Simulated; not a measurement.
# Single-point calculation, with input and output: Cr

The run: single-point calculation of Cr (Im-3m, 2 atoms in the cell). Method and program: DFT, PBE, PAW with the program's default frozen-core files, scalar-relativistic, spin-polarised.

The structure derives from an entry of the Crystallography Open Database. It belongs to a series of runs on one base structure; here: moments start +-; collinear moments without spin-orbit coupling, PAW files. Figures and captions count atoms from 1; the log counts them from 0 in places.

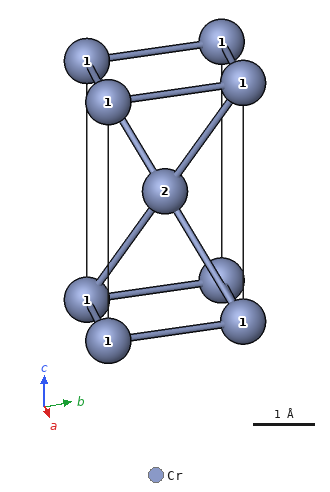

*The structure (ball-and-stick view of the cell of the calculation, seen at an oblique angle; atoms are numbered from 1 in the order of the input). An atom can appear more than once, as a periodic image.*

Near neighbours in the periodic cell (some may lie outside the picture): Cr has 8 Cr at 2.50 Å.

**Key numbers**

| quantity | value |
| --- | --- |
| outcome | converged |
| space group (tolerance 0.01 Å) | Im-3m (229) |
| electrons treated | 28 |
| free energy | −6755.4653 eV |
| Fermi energy | 18.586 eV |
| net moment of the cell | 0.00 μB |
| integrated absolute moment | 0.00 μB |
| pressure | −8.63 GPa |
| largest force (length of the vector) | under 0.001 eV/Å |
| hardware | 2 threads of Arm Neoverse V1, 24 GiB of memory available, shared host |
| wall time | 5.4 s (CPU time 10 s) |
| peak memory | 0.37 GiB |

Warnings of the run: some starting moments were not kept. The cell is under a tension of 8.6 GPa at this level, so it is not at its equilibrium volume.

**The input**
```yaml
crystal:
  lattice:
    - [-1.44195, 1.44195, 1.44195]
    - [1.44195, -1.44195, 1.44195]
    - [2.8839, 2.8839, 0.0]
  atoms:
    - { symbol: Cr, position: [0.0, 0.0, 0.0], spin: 3.0 }
    - { symbol: Cr, position: [0.5, 0.5, 0.5], spin: -3.0 }
magnetization:
  spin_polarized: true
kpoints:
  mp_grid: { grid: [11, 11, 7] }
scf:
  occupations: { method: fermi_dirac, width: 0.1 }
  lower_state_search: "off"
hamiltonian:
  xc: pbe
  pseudopotentials: { kind: paw }
output:
  forces: true
  stress: true
  eigenvalues: true
  write_density: true
  write_potential: true
  elf: true
  volumetric_format: npy
```

Run as:
```bash
dft run input.yaml --threads 2 --pin off --max-ram 6144MiB --backend cpu --events-out ev --progress --plain --runs-dir out
```

**Log**
```
Engine: dft, aarch64-unknown-linux-gnu
Pseudopotentials: kind: paw
Pseudopotential: Cr, paw, valence charge 14, recommended cutoff 420 eV (normal), Cr.paw
Functional definition: PBE
  parameter kappa = 0.804
  parameter beta = 0.06672455060314922
  exchange = pbe_x(kappa = kappa, mu = beta*pi^2/3)
  correlation = pbe_c(beta = beta)
Crystal: 2 atoms, lattice volume = 23.985 Å³
Basis set: ecut = 420 eV, 459 PW (Γ), exchange–correlation on 36×36×60 points (8 copies of the dense FFT grid, shifted against one another)
Bands: 21, of which v1, the nominal top of the filled ones, is band 14 counted from 1 (13 counted from 0)
Symmetry: 8 space group operations
Space group: Cmmm (ITA 65), of the structure as read, at distance tolerance 2.9e-5 Å
Magnetic group: BNS 65.490 (UNI 588), of the structure as read, at distance tolerance 2.9e-5 Å
k-points: 144 of 847
Non-local potential: Cr, projectors of the file, l = 0: 3, l = 1: 2, l = 2: 3, l = 3: 1
PAW form: soft (Blöchl's): semilocal exchange-correlation on the pseudo side does not see the compensation charge
PAW one-centre angular grid: Cr, 590 points (default); XC on 64 Gauss nodes
Initial density: superposition of atomic densities (chi_scale 0.1, normalization cell)
Starting moments: Σ|m| = 6 μB on 2 of 2 sites
Starting magnetic order: antiferromagnet; a translation exchanges its spin sublattices: spin-degenerate at every k-point
Initial wavefunctions: pseudopotential atomic-orbital guess
Functional: x = pbe(κ = 0.804, μ = 0.2195149727645171), c = pbe(β = 0.06672455060314922)
SCF iter   1: F=—  HF=-6757.408671 eV  |F-HF|=—  |Δ(HF+E_count)|=         —  Δρ=1.70e-1 (↑1.70e-1 ↓1.70e-1)  dr2=1.06e1  dr2_m=3.40e0  M=0.000 μB ∫|m|=2.643 μB  β_m=0.30  ethr=3.10e-3  ⟨swp⟩=4.1  Hψ=10446  notcnv=0
preconditioner: auto → none  [metal: Δε(μ)=0.010 eV  Ē_g=6.865 eV  σ=0.100 eV  W_gap=0.03  n_scr=6 (ndim 8)  ℏωp=26.3 eV  f_vac=0.000  D(μ)=1.31/eV (n_scr^D=18)  sad-step TF]
SCF iter   2: F=—  HF=-6755.260362 eV  |F-HF|=—  |Δ(HF+E_count)|=    2.15e0  Δρ=1.15e-1 (↑1.15e-1 ↓1.15e-1)  dr2=2.92e0  dr2_m=2.17e0  M=0.000 μB ∫|m|=3.077 μB  β_m=0.30  ethr=3.10e-3  ⟨swp⟩=2.0  Hψ=6890  notcnv=0  defer=5
Mixer restart at iter 2: flushing history
spin-set hold released at iteration 2 (the charge has settled, or the pull on large starting moments outlasts its swing): the magnetisation degrees of freedom join the quasi-Newton model from the next iteration; the mixer history was flushed
SCF iter   3: F=—  HF=-6754.816516 eV  |F-HF|=—  |Δ(HF+E_count)|=   4.44e-1  Δρ=6.82e-2 (↑6.82e-2 ↓6.82e-2)  dr2=1.71e-1  dr2_m=9.47e-1  M=0.000 μB ∫|m|=3.071 μB  β_m=0.42  ethr=3.10e-3  ⟨swp⟩=3.1  Hψ=6340  notcnv=0  defer=4
SCF iter   4: F=—  HF=-6755.021330 eV  |F-HF|=—  |Δ(HF+E_count)|=   2.05e-1  Δρ=5.85e-2 (↑5.85e-2 ↓5.85e-2)  dr2=1.47e-1  dr2_m=7.13e-1  M=0.000 μB ∫|m|=2.453 μB  β_m=0.22  ethr=6.09e-4  ⟨swp⟩=2.4  Hψ=5995  notcnv=0  defer=1
SCF iter   5: F=—  HF=-6755.167003 eV  |F-HF|=—  |Δ(HF+E_count)|=   1.46e-1  Δρ=4.03e-2 (↑4.03e-2 ↓4.03e-2)  dr2=1.57e-2  dr2_m=3.48e-1  M=0.000 μB ∫|m|=2.075 μB  β_m=0.24  ethr=5.24e-4  ⟨swp⟩=3.1  Hψ=6095  notcnv=0  defer=1
SCF iter   6: F=—  HF=-6755.349880 eV  |F-HF|=—  |Δ(HF+E_count)|=   1.83e-1  Δρ=2.47e-2 (↑2.47e-2 ↓2.47e-2)  dr2=1.64e-2  dr2_m=1.30e-1  M=0.000 μB ∫|m|=1.326 μB  β_m=0.64  ethr=5.60e-5  ⟨swp⟩=2.1  Hψ=5663  notcnv=0  defer=1
SCF iter   7: F=—  HF=-6755.462900 eV  |F-HF|=—  |Δ(HF+E_count)|=   1.13e-1  Δρ=3.35e-3 (↑3.35e-3 ↓3.35e-3)  dr2=2.13e-3  dr2_m=1.43e-3  M=0.000 μB ∫|m|=0.065 μB  β_m=0.82  ethr=5.60e-5  ⟨swp⟩=2.8  Hψ=6094  notcnv=0
SCF iter   8: F=—  HF=-6755.464790 eV  |F-HF|=—  |Δ(HF+E_count)|=   1.89e-3  Δρ=1.05e-3 (↑1.05e-3 ↓1.05e-3)  dr2=5.94e-5  dr2_m=2.20e-4  M=0.000 μB ∫|m|=0.039 μB  β_m=0.91  ethr=7.60e-6  ⟨swp⟩=2.8  Hψ=5665  notcnv=0
SCF iter   9: F=—  HF=-6755.465212 eV  |F-HF|=—  |Δ(HF+E_count)|=   4.22e-4  Δρ=5.85e-4 (↑5.85e-4 ↓5.85e-4)  dr2=1.09e-5  dr2_m=7.02e-5  M=0.000 μB ∫|m|=0.030 μB  β_m=0.95  ethr=2.12e-7  ⟨swp⟩=2.0  Hψ=5150  notcnv=0
SCF iter  10: F=—  HF=-6755.465294 eV  |F-HF|=—  |Δ(HF+E_count)|=   8.16e-5  Δρ=1.34e-4 (↑1.34e-4 ↓1.34e-4)  dr2=4.43e-6  dr2_m=1.95e-6  M=0.000 μB ∫|m|=0.003 μB  β_m=0.88  ethr=3.89e-8  ⟨swp⟩=2.0  Hψ=5181  notcnv=0
SCF iter  11: F=—  HF=-6755.465295 eV  |F-HF|=—  |Δ(HF+E_count)|=   1.05e-6  Δρ=5.72e-5 (↑5.72e-5 ↓5.72e-5)  dr2=7.62e-8  dr2_m=6.85e-7  M=0.000 μB ∫|m|=0.003 μB  β_m=0.94  ethr=3.57e-10  ⟨swp⟩=5.8  Hψ=18207  notcnv=0
iter 12 did not close the SCF: its close was put off for a magnetic moment that had not settled (scf_convergence_deferred on its scf_iter line)
SCF iter  12: F=-6755.465296 eV  HF=-6755.465296 eV  |F-HF|=4.58e-8  |Δ(HF+E_count)|=   1.05e-6  Δρ=1.29e-5 (↑1.29e-5 ↓1.29e-5)  dr2=7.13e-8  dr2_m=1.03e-8  M=0.000 μB ∫|m|=0.000 μB  β_m=0.97  ethr=2.72e-10  ⟨swp⟩=8.0  Hψ=16912  notcnv=0
iter 13 did not close the SCF: its close was put off for a magnetic moment that had not settled (scf_convergence_deferred on its scf_iter line)
SCF iter  13: F=-6755.465296 eV  HF=-6755.465296 eV  |F-HF|=4.93e-10  |Δ(HF+E_count)|=  2.20e-10  Δρ=1.98e-6 (↑1.98e-6 ↓1.98e-6)  dr2=3.70e-10  dr2_m=6.91e-10  M=0.000 μB ∫|m|=0.000 μB  β_m=0.98  ethr=2.55e-10  ⟨swp⟩=4.1  Hψ=14087  notcnv=0
SCF iter  14: F=-6755.465296 eV  HF=-6755.465296 eV  |F-HF|=1.21e-10  |Δ(HF+E_count)|=   1.32e-9  Δρ=7.15e-7 (↑7.15e-7 ↓7.15e-7)  dr2=1.73e-10  dr2_m=2.57e-11  M=0.000 μB ∫|m|=0.000 μB  ethr=1.32e-12  ⟨swp⟩=3.2  Hψ=11732  notcnv=0
WARN: the starting moments were not kept: the SCF closed with an absolute magnetisation of 7.7e-6 μB, where they sum to 6 μB in size (2 sites). That is at most 0.1 of that sum. Measured as dr2_m measures the in/out step, that magnetisation stands 2.4e-11 eV from none, at or under the dr2_threshold of 1.0e-7 eV: it is no larger than a step whose dr2_m would equal this threshold. The system may hold no moment; this SCF shows only that its start led to no more than that. To try another start: raise the starting moments (crystal.atoms[].spin, magnetization.per_species, magnetization.initial_magnetization, or on a non-collinear deck that types none of these the spinor_matrix: blocks that start its atoms; where the total moment is fixed, keep their sum and leave initial_magnetization as it is; typed ones take the place of any that the run laid by itself, positive ones on a crystal's lanthanoids without a Hubbard term where scf.initial_density.shell_occupations: [] is typed) or, if the notice of its spin-set hold's release reads "site moments contracting" or "site moments show no strong build", lengthen the hold (scf.mixing.spin_hold: { on: { confirm: 4 } }). Each may lead to a state that holds a moment. A second SCF, from the converged charge density, with the starting moments and any scf.initial_density.shell_occupations laid on it anew, would have followed, and was not run: the deck does not ask for one (magnetization.retry_lost_moments is false, the default). To let it run, set magnetization.retry_lost_moments: true and run the deck again, where that key's refused combinations let it; where memory then withholds it, that run's warning says so.
SCF 1 converged in 14 iterations: F = -6755.465296 eV  dr2 = 1.73e-10
  greatest PAW one-centre occupation: 1.000 electrons in one spin orbital (limit 2), on the Cr atom at site 1 (counted from 0), in its partial waves of l = 0
```

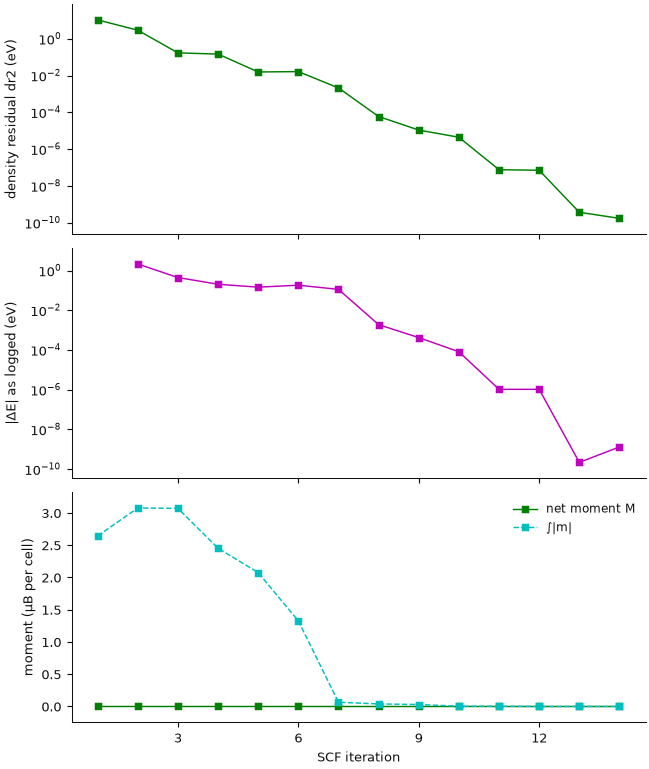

*Convergence of the self-consistent field: density residual dr2, size of the energy change and magnetic moment against the SCF iteration.*

The residual falls almost steadily, with no more than small rises. The net moment stays at 0.0 μB per cell, and ∫|m| falls to zero.

```
SCF converged after 14 iterations
Magnetization: 0.0000 μB (14.0000 up, 14.0000 down)
Absolute magnetization: 0.0000 μB (∫|ρ↑−ρ↓|, with the PAW one-centre terms)
Spin contamination: 0.0000 ħ² per cell (⟨S²⟩ above its minimum at these occupations)
Per-site moments (μB) at R_I (Å): [(2.4113267047491646e-6, 1.0302313980642515), (-2.4113267047491646e-6, 1.0302313980642515)]
Free energy (F): -6755.465296 eV
Harris-Foulkes:  -6755.465296 eV  (|F-HF|=1.21e-10)
Internal energy: -6755.411279 eV  (E = F + TS)
E sigma→0 (E₀):  -6755.438288 eV
Entropy (-TS):   -0.054017 eV (-27.008 meV/atom)
Fermi energy:    18.586207 eV
--- Per-component energies (eV) ---
  E_band       = -311.297353
  E_kinetic    = 684.659381
  E_local      = -2414.065913  (includes V_loc(G=0)·N_el)
  E_nonlocal   = 156.146869
  E_hartree    = 1047.992583
  E_xc         = -279.787994
  E_vxc        = -356.939364  (∫ρ·V_xc dr)
  E_paw        = -2388.818928  (= ΣΔE_a)
  E_vpaw       = -477.083875  (= ΣTr[D̂ρ^β])
  E_aug_tail   = 0.000782  (compensation charges beyond the density's cutoff)
  E_ewald      = -3561.538060
  E_smearing   = -0.054017  (= −TS)
  E_closure    = -0.000000  (closes the sum)
  Σ components = -6755.465296   (vs F -6755.465296, Δ=0.00e0)
--- Forces (eV/Å), atoms counted from 1 ---
  atom   1  Cr    -0.00000000    -0.00000000     0.00000000
  atom   2  Cr     0.00000000     0.00000000    -0.00000000
  max |Σ_I F_I| component: 4.42e-29 eV/Å
--- Stress (GPa, compression-positive) ---
       -8.598694      -0.062895      -0.000000
       -0.062895      -8.598694       0.000000
        0.000000       0.000000      -8.679060
  P = ⅓ Tr σ = -8.6255 GPa (-86.255 kbar)
--- Band table (eV; the first three rows and the last of 288) ---
  k-point 0 ↑: bands = ["-53.2751", "-53.0958", "-24.9330", "-24.3736", "-24.1179", "-24.1138", "-24.1136", "-24.1131", "10.8469", "14.3374", "16.2695", "17.7442", "17.7444", "17.7446", "19.6034", "19.7048", "19.7140", "19.7145", "20.0342", "21.3209", "28.0668"]
  k-point 1 ↑: bands = ["-53.2664", "-53.1048", "-24.8938", "-24.3609", "-24.1557", "-24.1269", "-24.1176", "-24.1133", "11.0631", "14.3316", "16.3351", "17.6625", "17.7302", "17.8891", "18.9917", "19.6245", "19.7206", "19.7210", "20.0074", "21.0962", "28.9403"]
  k-point 2 ↑: bands = ["-53.2417", "-53.1299", "-24.7834", "-24.3254", "-24.2727", "-24.1635", "-24.1169", "-24.1139", "11.6825", "14.1778", "16.5224", "17.4389", "17.6524", "17.9922", "18.3078", "19.4498", "19.6031", "19.7427", "19.9395", "20.5045", "31.0135"]
  k-point 143 ↓: bands = ["-53.0506", "-53.0225", "-24.8217", "-24.7669", "-24.5565", "-24.4886", "-24.4673", "-24.3420", "15.2294", "15.2368", "15.5659", "16.3308", "17.6971", "18.6538", "18.8901", "19.1899", "20.9823", "21.0709", "23.8266", "25.1251", "28.7013"]
```

**File rho_z.tsv**
```
# z_ang	rho[e/angstrom^3]	rho_spin[e/angstrom^3]
# format = dft-planar-average/11
# lattice	-1.441950000	1.441950000	1.441950000
# lattice	1.441950000	-1.441950000	1.441950000
# lattice	2.883900000	2.883900000	0.000000000
# sites	2
# site	24	0.000000000	0.000000000	0.000000000
# site	24	1.441950000	1.441950000	1.441950000
0.000000	2.599811e0	3.598908e-7
0.135948	2.385549e0	3.334230e-7
0.271897	1.855769e0	2.939078e-7
0.407845	1.254394e0	2.811858e-7
0.543793	7.785469e-1	2.678843e-7
0.679742	4.937052e-1	2.052457e-7
0.815690	3.646168e-1	1.130847e-7
0.951638	3.229692e-1	3.496755e-8
1.087587	3.229692e-1	-3.496755e-8
1.223535	3.646168e-1	-1.130847e-7
1.359483	4.937052e-1	-2.052457e-7
1.495432	7.785469e-1	-2.678843e-7
1.631380	1.254394e0	-2.811858e-7
1.767329	1.855769e0	-2.939078e-7
1.903277	2.385549e0	-3.334230e-7
2.039225	2.599811e0	-3.598908e-7
2.175174	2.385549e0	-3.334230e-7
2.311122	1.855769e0	-2.939078e-7
2.447070	1.254394e0	-2.811858e-7
2.583019	7.785469e-1	-2.678843e-7
2.718967	4.937052e-1	-2.052457e-7
2.854915	3.646168e-1	-1.130847e-7
2.990864	3.229692e-1	-3.496755e-8
3.126812	3.229692e-1	3.496755e-8
3.262760	3.646168e-1	1.130847e-7
3.398709	4.937052e-1	2.052457e-7
3.534657	7.785469e-1	2.678843e-7
3.670605	1.254394e0	2.811858e-7
3.806554	1.855769e0	2.939078e-7
3.942502	2.385549e0	3.334230e-7
```

**File v_z.tsv**
```
# z_ang	v_es[eV]	v_tot_up[eV]	v_tot_dn[eV]
# format = dft-planar-average/11
# xc	pbe
# density_cutoff_ev	1680
# datasets	Cr=:simpson_from_first_knot:soft
# lattice	-1.441950000	1.441950000	1.441950000
# lattice	1.441950000	-1.441950000	1.441950000
# lattice	2.883900000	2.883900000	0.000000000
# sites	2
# site	24	0.000000000	0.000000000	0.000000000
# site	24	1.441950000	1.441950000	1.441950000
0.000000	2.230187e0	-1.320552e1	-1.320552e1
0.135948	2.643334e0	-1.256290e1	-1.256290e1
0.271897	3.909211e0	-1.065985e1	-1.065984e1
0.407845	6.045180e0	-7.618994e0	-7.618993e0
0.543793	8.919001e0	-3.761781e0	-3.761779e0
0.679742	1.209884e1	2.918484e-1	2.918503e-1
0.815690	1.488360e1	3.667319e0	3.667320e0
0.951638	1.649070e1	5.522533e0	5.522534e0
1.087587	1.649070e1	5.522534e0	5.522533e0
1.223535	1.488360e1	3.667320e0	3.667319e0
1.359483	1.209884e1	2.918503e-1	2.918484e-1
1.495432	8.919001e0	-3.761779e0	-3.761781e0
1.631380	6.045180e0	-7.618993e0	-7.618994e0
1.767329	3.909211e0	-1.065984e1	-1.065985e1
1.903277	2.643334e0	-1.256290e1	-1.256290e1
2.039225	2.230187e0	-1.320552e1	-1.320552e1
2.175174	2.643334e0	-1.256290e1	-1.256290e1
2.311122	3.909211e0	-1.065984e1	-1.065985e1
2.447070	6.045180e0	-7.618993e0	-7.618994e0
2.583019	8.919001e0	-3.761779e0	-3.761781e0
2.718967	1.209884e1	2.918503e-1	2.918484e-1
2.854915	1.488360e1	3.667320e0	3.667319e0
2.990864	1.649070e1	5.522534e0	5.522533e0
3.126812	1.649070e1	5.522533e0	5.522534e0
3.262760	1.488360e1	3.667319e0	3.667320e0
3.398709	1.209884e1	2.918484e-1	2.918503e-1
3.534657	8.919001e0	-3.761781e0	-3.761779e0
3.670605	6.045180e0	-7.618994e0	-7.618993e0
3.806554	3.909211e0	-1.065985e1	-1.065984e1
3.942502	2.643334e0	-1.256290e1	-1.256290e1
```

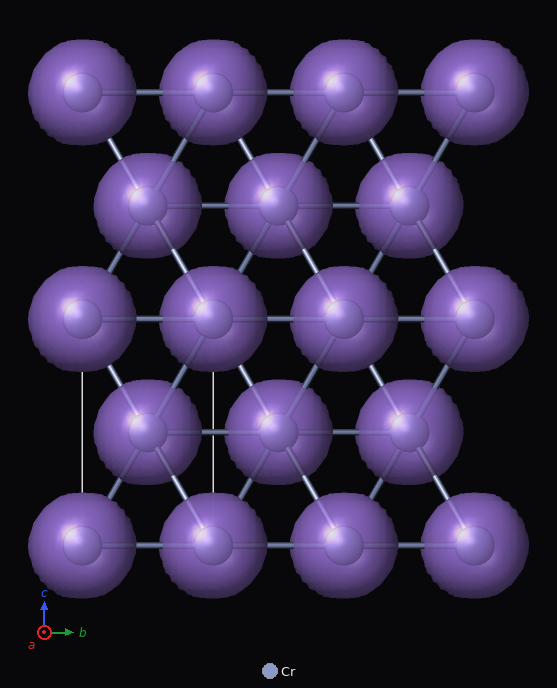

*Isosurface of the valence pseudo-density at 0.5 e/Å³ (purple), seen along the a axis. Sticks mark near contacts. The outline is the calculation cell.*

At this value the density breaks into separate islands; it holds about 80 % of the electrons treated as valence (semicore included). It is pinched off along the Cr–Cr (2.50 Å) contacts. On the grid the lowest density along these lines, outside the cores, is 0.36 e/Å³ (Cr–Cr, 2.50 Å). In a PAW calculation such maps are meaningful between the atoms, not at the nuclei.

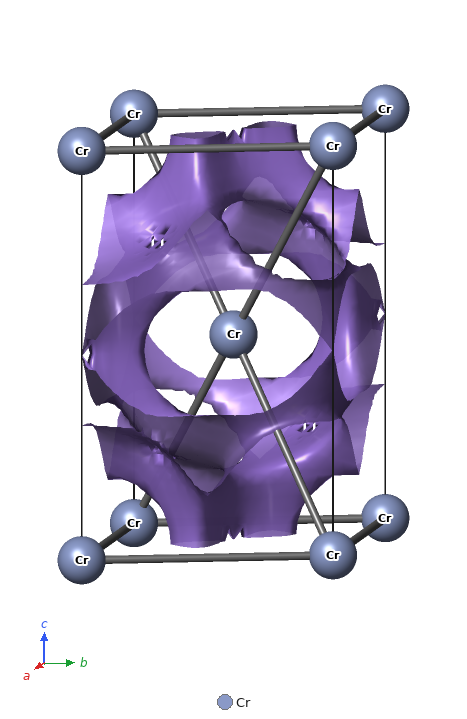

*Isosurface of the ELF at 0.4 (purple), seen slightly off an axis. Core shells and regions of very low density are left out. Sticks mark near contacts. The outline is the calculation cell.*

Along the contacts the grid gives the following. Cr–Cr (2.50 Å): the ELF is about 0.30 at the midpoint; no shared electron pair.
